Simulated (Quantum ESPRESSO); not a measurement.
# BN (P6_3mc): zone-centre phonons

Aim: the zone-centre modes of BN (P6_3mc).

Method: DFT LDA, scalar-relativistic, plane waves, PseudoDojo norm-conserving pseudopotentials, in Quantum ESPRESSO 7.5.

### 1. The starting structure

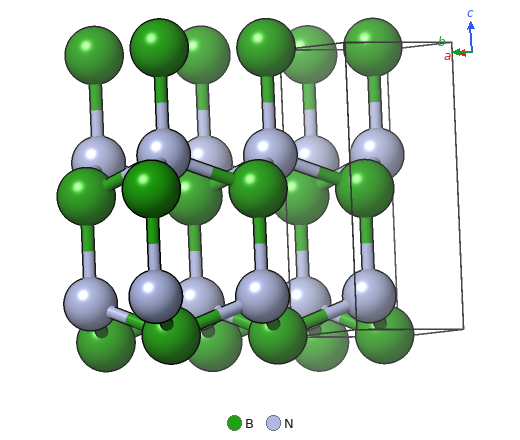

The cell as given, from a free direction (boron green, nitrogen light blue). 2×3×1 cells are drawn. Some periodic images of atoms are drawn too.

### 2. A first look

Before anything dear is run, a loose run with smearing shows whether this is a metal and how far the cell is from rest.

probe.in

```
 &control
    calculation='scf',
    prefix='x',
    outdir='./tmp',
    pseudo_dir='./pseudo',
    tprnfor=.true.,
    tstress=.true.,
    verbosity='high',
 /
 &system
    ibrav=4,
    celldm(1)=4.82624638,
    celldm(3)=1.65503327,
    nat=4,
    ntyp=2,
    ecutwfc=92.0,
    occupations='smearing',
    smearing='gaussian',
    degauss=0.01,
 /
 &electrons
    conv_thr=1.0d-07,
    mixing_beta=0.7,
    electron_maxstep=100,
 /
ATOMIC_SPECIES
 B      10.8100  B.upf
 N      14.0070  N.upf
ATOMIC_POSITIONS crystal
 B      0.666666670   0.333333330   0.999724000
 B      0.333333330   0.666666670   0.499724000
 N      0.666666670   0.333333330   0.625276000
 N      0.333333330   0.666666670   0.125276000
K_POINTS automatic
 9 9 4 0 0 0
```

Command:

```console
> OMP_NUM_THREADS=1 mpirun -n 8 pw.x -nk 8 -in probe.in > probe.out
```

What it wrote:

```text
[banners, grids, parts of the stress and lines that vanish by symmetry left out]
Program PWSCF v.7.5
     bravais-lattice index     =            4
     lattice parameter (alat)  =       4.8262  a.u.
[...]
kinetic-energy cutoff     =      92.0000  Ry
     charge density cutoff     =     368.0000  Ry
     scf convergence threshold =      1.0E-07
[...]
Exchange-correlation= SLA  PW   NOGX NOGC
                           (   1   4   0   0   0   0   0)
[...]
12 Sym. Ops. (no inversion) found ( 6 have fractional translation)
[...]
(     0          1          0      )
                  (     0          0          1      )
[...]
(  0.0000000  1.0000000  0.0000000 )
                  (  0.0000000  0.0000000  1.0000000 )
[...]
(     0         -1          0      )       (  0.0000000 )
[...]
(     0          0          1      )
[...]
( -0.8660254 -0.5000000  0.0000000 )
                  (  0.0000000  0.0000000  1.0000000 )
[...]
number of k points=    36  Gaussian smearing, width (Ry)=  0.0100
[...]
End of self-consistent calculation
[...]
the Fermi energy is    12.1959 ev
!    total energy              =     -53.69604334 Ry
[...]
convergence has been achieved in   7 iterations
[...]
atom    1 type  1   force =    -0.00000000   -0.00000000    0.00083731
     atom    2 type  1   force =     0.00000000    0.00000000    0.00083731
     atom    3 type  2   force =     0.00000000   -0.00000000   -0.00083731
     atom    4 type  2   force =     0.00000000    0.00000000   -0.00083731
[...]
Total force =     0.001675     Total SCF correction =     0.000024
[...]
total   stress  (Ry/bohr**3)                   (kbar)     P=     -134.82
[...]
XML data file, charge density, pseudopotentials, collected wavefunctions

   JOB DONE.
```

It took 2.9 s on 8 MPI ranks of Arm Neoverse V1, shared host.

Numbers from this step:

* volume per atom: 5.969 Å³
* pressure: -13.48 GPa
* gap on the k-mesh: 5.043 eV

A gap of 5.0 eV opens on this mesh, so the crystal is taken as an insulator; the start stands at -13 GPa.

### 3. Relaxing the cell and atoms

The relaxation runs at a cutoff a fifth above that of the response, since stress converges more slowly with the basis than frequencies do. Forces and stress are brought to rest with tight thresholds.

relax.in

```
 &control
    calculation='vc-relax',
    prefix='x',
    outdir='./tmp',
    pseudo_dir='./pseudo',
    tprnfor=.true.,
    tstress=.true.,
    forc_conv_thr=2.0d-05,
    etot_conv_thr=1.0d-07,
    nstep=40,
 /
 &system
    ibrav=4,
    celldm(1)=4.82624638,
    celldm(3)=1.65503327,
    nat=4,
    ntyp=2,
    ecutwfc=110,
    occupations='fixed',
    nbnd=10,
 /
 &electrons
    conv_thr=1.0d-11,
    mixing_beta=0.7,
    electron_maxstep=100,
 /
 &ions
 /
 &cell
    press_conv_thr=0.2,
 /
ATOMIC_SPECIES
 B      10.8100  B.upf
 N      14.0070  N.upf
ATOMIC_POSITIONS crystal
 B      0.666666670   0.333333330   0.999724000
 B      0.333333330   0.666666670   0.499724000
 N      0.666666670   0.333333330   0.625276000
 N      0.333333330   0.666666670   0.125276000
K_POINTS automatic
 9 9 6 0 0 0
```

Command:

```console
> OMP_NUM_THREADS=1 mpirun -n 8 pw.x -nk 8 -in relax.in > relax.out
```

What it wrote:

```text
[banners, grids, parts of the stress and lines that vanish by symmetry left out]
[banner, memory and clock lines left out]
Program PWSCF v.7.5

[...]
kinetic-energy cutoff     =     110.0000  Ry
     charge density cutoff     =     440.0000  Ry
     scf convergence threshold =      1.0E-11
[...]
energy convergence thresh.=      1.0E-07
     force convergence thresh. =      2.0E-05
     press convergence thresh. =      2.0E-01
     Exchange-correlation= SLA  PW   NOGX NOGC
                           (   1   4   0   0   0   0   0)
[...]
12 Sym. Ops. (no inversion) found ( 6 have fractional translation)
[...]
number of k points=    48
[...]
c_bands:  1 eigenvalues not converged
[...]
End of self-consistent calculation
[...]
highest occupied, lowest unoccupied level (ev):    10.8962   15.9398
!    total energy              =     -53.69608532 Ry
[...]
convergence has been achieved in  13 iterations
[...]
atom    1 type  1   force =     0.00000000    0.00000000    0.00080684
     atom    2 type  1   force =     0.00000000    0.00000000    0.00080684
     atom    3 type  2   force =     0.00000000    0.00000000   -0.00080684
     atom    4 type  2   force =     0.00000000    0.00000000   -0.00080684
     Total force =     0.001614     Total SCF correction =     0.000000
[...]
total   stress  (Ry/bohr**3)                   (kbar)     P=     -134.30
[...]
number of bfgs steps    =   0
[...]
CELL_PARAMETERS (alat=  4.82624638)
[...]
ATOMIC_POSITIONS (crystal)
B                0.6666666700        0.3333333300        0.9998250117
B                0.3333333300        0.6666666700        0.4998250117
N                0.6666666700        0.3333333300        0.6251749883
N                0.3333333300        0.6666666700        0.1251749883
[...]
New effective cutoffs (rho, wfc):  460.55  115.31
[...]
End of self-consistent calculation
[...]
highest occupied, lowest unoccupied level (ev):    12.0346   16.9928
!    total energy              =     -53.69631459 Ry
[...]
convergence has been achieved in  10 iterations
[...]
atom    1 type  1   force =     0.00000000    0.00000000   -0.00208460
     atom    2 type  1   force =    -0.00000000    0.00000000   -0.00208460
     atom    3 type  2   force =     0.00000000    0.00000000    0.00208460
     atom    4 type  2   force =    -0.00000000   -0.00000000    0.00208460
     Total force =     0.004169     Total SCF correction =     0.000000
[...]
total   stress  (Ry/bohr**3)                   (kbar)     P=      142.81
[...]
number of bfgs steps    =   1
[...]
CELL_PARAMETERS (alat=  4.82624638)
[...]
ATOMIC_POSITIONS (crystal)
[...]
New effective cutoffs (rho, wfc):  449.92  112.56
[...]
End of self-consistent calculation
[...]
highest occupied, lowest unoccupied level (ev):    11.4531   16.4467
!    total energy              =     -53.69873743 Ry
[...]
convergence has been achieved in   9 iterations
[...]
atom    1 type  1   force =     0.00000000    0.00000000   -0.00000568
     atom    2 type  1   force =     0.00000000    0.00000000   -0.00000568
     atom    3 type  2   force =    -0.00000000   -0.00000000    0.00000568
     atom    4 type  2   force =    -0.00000000   -0.00000000    0.00000568
     Total force =     0.000011     Total SCF correction =     0.000000
[...]
highest occupied, lowest unoccupied level (ev):    11.4783   16.4692
!    total energy              =     -53.69874274 Ry
[...]
convergence has been achieved in   9 iterations
[...]
atom    1 type  1   force =    -0.00000000   -0.00000000    0.00000938
     atom    2 type  1   force =    -0.00000000    0.00000000    0.00000938
[...]
Total force =     0.000019     Total SCF correction =     0.000000
[...]
total   stress  (Ry/bohr**3)                   (kbar)     P=       -0.28
[...]
number of bfgs steps    =   3
[...]
CELL_PARAMETERS (alat=  4.82624638)
[...]
ATOMIC_POSITIONS (crystal)
[...]
New effective cutoffs (rho, wfc):  450.39  112.68
[...]
End of self-consistent calculation
[...]
highest occupied, lowest unoccupied level (ev):    11.4796   16.4702
!    total energy              =     -53.69874275 Ry
[...]
convergence has been achieved in   5 iterations
[...]
Total force =     0.000015     Total SCF correction =     0.000000
[...]
total   stress  (Ry/bohr**3)                   (kbar)     P=        0.02
[...]
number of bfgs steps    =   4
[...]
small trust_radius: resetting bfgs history
[...]
CELL_PARAMETERS (alat=  4.82624638)
[...]
ATOMIC_POSITIONS (crystal)
[...]
New effective cutoffs (rho, wfc):  450.39  112.69
[...]
End of self-consistent calculation
[...]
highest occupied, lowest unoccupied level (ev):    11.4794   16.4701
!    total energy              =     -53.69874276 Ry
[...]
convergence has been achieved in   4 iterations
[...]
atom    1 type  1   force =    -0.00000000   -0.00000000    0.00000610
     atom    2 type  1   force =     0.00000000   -0.00000000    0.00000610
     atom    3 type  2   force =     0.00000000   -0.00000000   -0.00000610
     atom    4 type  2   force =     0.00000000    0.00000000   -0.00000610
     Total force =     0.000012     Total SCF correction =     0.000000
[...]
total   stress  (Ry/bohr**3)                   (kbar)     P=       -0.02
[...]
bfgs converged in   6 scf cycles and   5 bfgs steps
[...]
End of BFGS Geometry Optimization
     Final enthalpy           =     -53.6987427565 Ry
     File ./tmp/x.bfgs deleted, as requested
[...]
CELL_PARAMETERS (alat=  4.82624638)
[...]
ATOMIC_POSITIONS (crystal)
[...]
N                0.6666666700        0.3333333300        0.6253076478
N                0.3333333300        0.6666666700        0.1253076478
[...]
Final scf calculation at the relaxed structure.
[...]
kinetic-energy cutoff     =     110.0000  Ry
     charge density cutoff     =     440.0000  Ry
     scf convergence threshold =      1.0E-13
[...]
press convergence thresh. =      2.0E-01
     Exchange-correlation= SLA  PW   NOGX NOGC
                           (   1   4   0   0   0   0   0)
[...]
12 Sym. Ops. (no inversion) found ( 6 have fractional translation)
[...]
number of k points=    48
[...]
c_bands:  1 eigenvalues not converged
     c_bands:  1 eigenvalues not converged
     c_bands:  1 eigenvalues not converged
     c_bands:  2 eigenvalues not converged
     c_bands:  1 eigenvalues not converged
[...]
End of self-consistent calculation
[...]
highest occupied, lowest unoccupied level (ev):    11.4794   16.4701
!    total energy              =     -53.69873983 Ry
[...]
convergence has been achieved in  17 iterations
[...]
atom    1 type  1   force =    -0.00000000   -0.00000000    0.00000614
     atom    2 type  1   force =     0.00000000   -0.00000000    0.00000614
     atom    3 type  2   force =     0.00000000   -0.00000000   -0.00000614
     atom    4 type  2   force =     0.00000000    0.00000000   -0.00000614
     Total force =     0.000012     Total SCF correction =     0.000000
[...]
total   stress  (Ry/bohr**3)                   (kbar)     P=       -0.05
[...]
XML data file, charge density, pseudopotentials, collected wavefunctions
```

Run time: 29 s. Hardware: 8 MPI ranks.

Relaxation path:

```
step  energy less that of the first step (eV)  largest force (eV/Å)  pressure (GPa)  volume (Å³)
   1                                   0.0000                0.0207          -13.43        23.88
   2                                  -0.0031                0.0536           14.28        22.28
   3                                  -0.0361                0.0001           -0.63        23.07
   4                                  -0.0362                0.0002           -0.03        23.04
   5                                  -0.0362                0.0002            0.00        23.04
   6                                  -0.0362                0.0002            0.00        23.04
   7                                  -0.0361                0.0002           -0.01        23.04
```

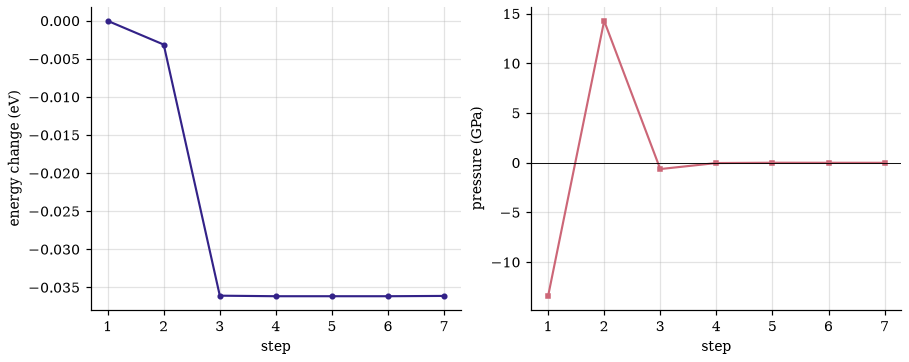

Energy and pressure along the relaxation.

| conventional cell, symmetrised | before | after | change |
| --- | --- | --- | --- |
| a (Å) | 2.554 | 2.524 | -1.2 % |
| b (Å) | 2.554 | 2.524 | -1.2 % |
| c (Å) | 4.227 | 4.176 | -1.2 % |
| volume (Å³/atom) | 5.97 | 5.76 | -3.5 % |

Final coordinates:

```xyz
4
Lattice="2.5240 0.0000 0.0000 -1.2620 2.1858 0.0000 0.0000 0.0000 4.1757" Properties=species:S:1:pos:R:3 pbc="T T T"
B     1.2620    0.7286    4.1744
B     0.0000    1.4572    2.0866
N     1.2620    0.7286    2.6111
N     0.0000    1.4572    0.5232
```

The last row of the table of steps is pw.x's closing run on a basis chosen anew for the final cell, so its energy can jump.

Read from the output:

| Property | Result |
| --- | --- |
| volume per atom | 5.759 Å³ |
| pressure | -0.005 GPa |
| gap on the k-mesh | 4.991 eV |

The volume changes by -3.5 % from the cell with which this run began.

### 4. Self-consistent run for the response

The response is built on this ground state, so it is converged far tighter than an energy would need. With a gap, occupations are fixed, which also allows the response to an electric field.

scf.in

```
 &control
    calculation='scf',
    prefix='x',
    outdir='./tmp',
    pseudo_dir='./pseudo',
    tprnfor=.true.,
    tstress=.true.,
 /
 &system
    ibrav=4,
    celldm(1)=4.76965126,
    celldm(3)=1.65440784,
    nat=4,
    ntyp=2,
    ecutwfc=92.0,
    occupations='fixed',
    nbnd=10,
 /
 &electrons
    conv_thr=1.0d-12,
    mixing_beta=0.7,
    electron_maxstep=100,
 /
ATOMIC_SPECIES
 B      10.8100  B.upf
 N      14.0070  N.upf
ATOMIC_POSITIONS crystal
 B      0.666666667   0.333333333   0.999692352
 B      0.333333333   0.666666667   0.499692352
 N      0.666666667   0.333333333   0.625307648
 N      0.333333333   0.666666667   0.125307648
K_POINTS automatic
 12 12 8 0 0 0
```

Command:

```console
> OMP_NUM_THREADS=1 mpirun -n 8 pw.x -nk 8 -in scf.in > scf.out
```

What it wrote:

```text
[banners, grids, parts of the stress and lines that vanish by symmetry left out]
[banner, memory and clock lines left out]
Program PWSCF v.7.5

[...]
kinetic-energy cutoff     =      92.0000  Ry
     charge density cutoff     =     368.0000  Ry
     scf convergence threshold =      1.0E-12
[...]
Exchange-correlation= SLA  PW   NOGX NOGC
                           (   1   4   0   0   0   0   0)
[...]
12 Sym. Ops. (no inversion) found ( 6 have fractional translation)
[...]
number of k points=    95
[...]
c_bands:  2 eigenvalues not converged
     c_bands:  1 eigenvalues not converged
[...]
End of self-consistent calculation
[...]
highest occupied, lowest unoccupied level (ev):    11.4794   16.4702
!    total energy              =     -53.69869956 Ry
[...]
convergence has been achieved in  14 iterations
[...]
atom    1 type  1   force =    -0.00000000   -0.00000000    0.00000175
     atom    2 type  1   force =     0.00000000   -0.00000000    0.00000175
     atom    3 type  2   force =     0.00000000    0.00000000   -0.00000175
     atom    4 type  2   force =    -0.00000000   -0.00000000   -0.00000175
     Total force =     0.000004     Total SCF correction =     0.000000
[...]
total   stress  (Ry/bohr**3)                   (kbar)     P=       -0.05
[...]
XML data file, charge density, pseudopotentials, collected wavefunctions
```

Run time: 7.5 s. Hardware: 8 MPI ranks.

Read from the output:

- pressure: -0.005333 GPa

The cell stands at -0.0053 GPa, close enough for phonons.

[end of part 1 of 3]

[Host names and launcher messages were left out of these logs when they were recorded.]

[Logs are printed without paths, hosts, clocks, repeated set-up lines and the standing remarks that a program may print on its own settings, such as how far it seeks lower states.]

[Hosts, paths, dates, database ids (printed as entryN), source tags and the programs' standing remarks are cut or masked in the printed files.]
